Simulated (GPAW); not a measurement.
# MgO (Periclase): convergence and level of theory in optics, part 2 of 2

Aim: to see which settings the spectrum of MgO (Periclase) depends on, and what each costs. The cell comes from an older database entry, whose edges can differ from later determinations, mostly by under a per cent.

GPAW 26.7.0; DFT, LDA, plane-wave PAW (GPAW data sets), scalar-relativistic, RPA, optical limit.

So far, electronic dielectric constant ε∞, mean over x, y and z (by symmetry where fewer were run): step 4 (dielectric function, RPA) 3.11.

The database entry behind the starting cell differs from later determinations by our own check (about 0.1 % long), so it need not match the best structure at ambient conditions.

## Step 8: Fewer bands

The geometry of step 4 again, with the band count changed.

How many empty bands does the window need?

This step: DFT, LDA, plane-wave PAW (GPAW data sets), scalar-relativistic, RPA, optical limit (GPAW 26.7.0).

Input file df.py:

```python
from gpaw.response.df import DielectricFunction

df = DielectricFunction('full.gpw', frequencies={'type': 'nonlinear', 'domega0': 0.03, 'omega2': 8},
                        ecut=50,
                        eta=0.1,
                        nbands=12,
                        txt='df.txt')
for direction in ['x']:
    df.get_dielectric_function(xc='RPA', direction=direction, filename=f'df_{direction}.csv')
```

Started as:

```
> OMP_NUM_THREADS=1 python df.py
```

Output:

```text
Using integrator: PointIntegrator
NonLinearFrequencyDescriptor(from 0.000 to 90.926 eV, 532 points)
Nonperiodic BCs:  [False False False]
Using integrator: PointIntegrator
NonLinearFrequencyDescriptor(from 0.000 to 90.926 eV, 532 points)
Nonperiodic BCs:  [False False False]

Calculating chi0 body with:
    Ground state adapter containing:
    Number of spins: 1
    Number of kpoints: 4096
    Number of irreducible kpoints: 145
    Number of completely occupied states: 8
    Number of partially occupied states: 8

    Linear response parametrization:
    q_c: [0.0, 0.0, 0.0]
[...]
Calculating chi0 optical extensions with:
    Ground state adapter containing:
    Number of spins: 1
    Number of kpoints: 4096
    Number of irreducible kpoints: 145
    Number of completely occupied states: 8
    Number of partially occupied states: 8

    Linear response parametrization:
    Number of frequency points: 532
    Planewave cutoff: 50.0
    Number of bands: 12
    Number of planewaves: 15
    Broadening (eta): 0.1
Integrating chi0 head and wings.

Symmetries of q_c:
    Direct symmetries (Uq -> q): 48
    Indirect symmetries (TUq -> q): 0
In total 48 allowed symmetries.

145 groups of equivalent kpoints. 96.4599609375% reduction.

Integral kind: spectral function wings
```

Elapsed: 4.4 s, on 1 thread of Arm Neoverse V1, shared host; peak memory 0.2 GiB.

This step gave:

```
electronic dielectric constant ε∞, mean over x, y and z (by symmetry where fewer were run) : 2.996
main peak of Im epsilon, first axis                                                        : 11.06 eV
```

The runs together. The Im ε by photon energy; read off at these points:

```csv
photon energy (eV),base run,fewer bands
0.0,0,0
1.0,0.00451,0.00450
2.0,0.0101,0.0101
3.0,0.0191,0.0191
4.0,0.0434,0.0431
5.0,0.684,0.676
6.0,0.893,0.884
7.0,1.43,1.42
8.0,2.06,2.05
8.4,3.54,3.54
9.0,3.16,3.16
10.0,2.55,2.55
10.5,4.25,4.25
11.0,4.70,4.74
12.0,2.74,2.81
13.0,2.17,2.26
14.0,2.06,2.16
15.0,2.65,-
15.2,2.90,-
16.0,2.37,-
17.0,2.08,-
17.8,2.63,-
18.0,2.48,-
19.0,1.11,-
20.0,0.662,-
21.0,1.01,-
22.0,0.613,-
23.0,0.490,-
24.0,0.396,-
25.0,0.313,-
26.0,0.222,-
27.0,0.209,-
28.0,0.261,-
29.0,0.179,-
```

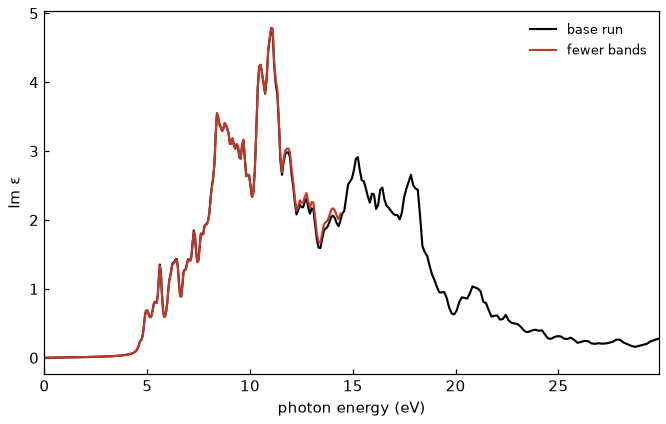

Im ε, plotted against photon energy.

ε∞ goes from 3.11 to 3.00 and the main peak stays at 11.1 eV, at about the same cost with the bands' step included (this step alone took 4.4 s, against 5.9 s).

## Step 9: Runs side by side

Times include the step that made the bands; memory is that of the last step alone.

Times are for 1 thread of Arm Neoverse V1, shared host. Results by setting:

```
no.                                                 run  electronic dielectric constant ε∞, mean over x, y and z (by symmetry where fewer were run)  main peak of Im epsilon, first axis (eV)  time  memory (GiB)
  1                            dielectric function, RPA                                                                                       3.115                                     11.05  29 s           0.2
  2  long-range kernel, α = 0.2 with scissors of 1.5 eV                                                                                       2.921                                     12.51  29 s           0.2
  3                                    scissors of 1 eV                                                                                       2.938                                     12.05  29 s           0.2
  4            bootstrap kernel with scissors of 0.5 eV                                                                                       3.722                                     8.816  29 s           0.2
  5                                         fewer bands                                                                                       2.996                                     11.06  28 s           0.2
```

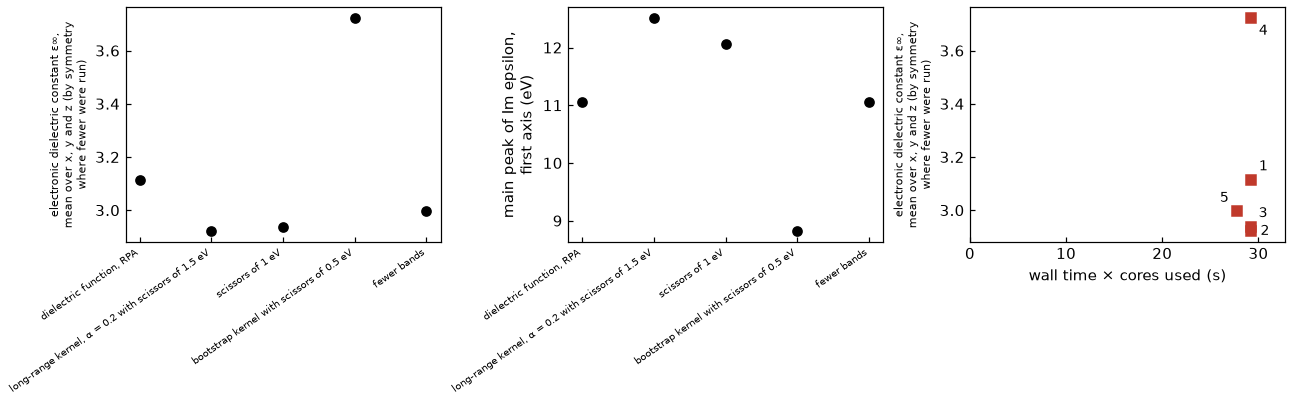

The series as plots; the last panel sets the first result against cost, with the runs numbered as in the table.

## Step 10: Outcome

- electronic dielectric constant ε∞, mean over x, y and z (by symmetry where fewer were run) (RPA): 3.11
- main peak of Im epsilon, first axis: 11.1 eV
- centre of weight of the strongest loss peak in the window, first axis: 23.4 eV

ε∞ moves most in “bootstrap kernel with scissors of 0.5 eV” (+20 %), “long-range kernel, α = 0.2 with scissors of 1.5 eV” (-6 %) and “scissors of 1 eV” (-6 %). On the mesh the gap is 4.64 eV and the least direct gap 4.65 eV. Across the runs of step 9 the electronic dielectric constant ε∞, mean over x, y and z (by symmetry where fewer were run) runs from 2.92 (long-range kernel, α = 0.2 with scissors of 1.5 eV) to 3.72 (bootstrap kernel with scissors of 0.5 eV). In the base spectrum excitons and phonon-assisted transitions are missing; LDA gaps are as a rule too small, which pulls the onset down and ε∞ up. Long-range and bootstrap kernels model the attraction of electron and hole only roughly. The sum runs over mesh points, so small or evenly spaced maxima can still be ripples of the mesh. In this version of GPAW the matrix elements of the optical limit are incomplete, which can lower ε − 1 by up to a tenth where first-row anions or d states rule, and shift it by more in d metals.

[Machine, clock and banner lines and Python warnings are left out of the logs.]

[Logs are printed without paths, hosts, clocks, repeated set-up lines and the standing remarks that a program may print on its own settings, such as how far it seeks lower states.]

[Hosts, paths, dates, database ids (printed as entryN), source tags and the programs' standing remarks are cut or masked in the printed files.]
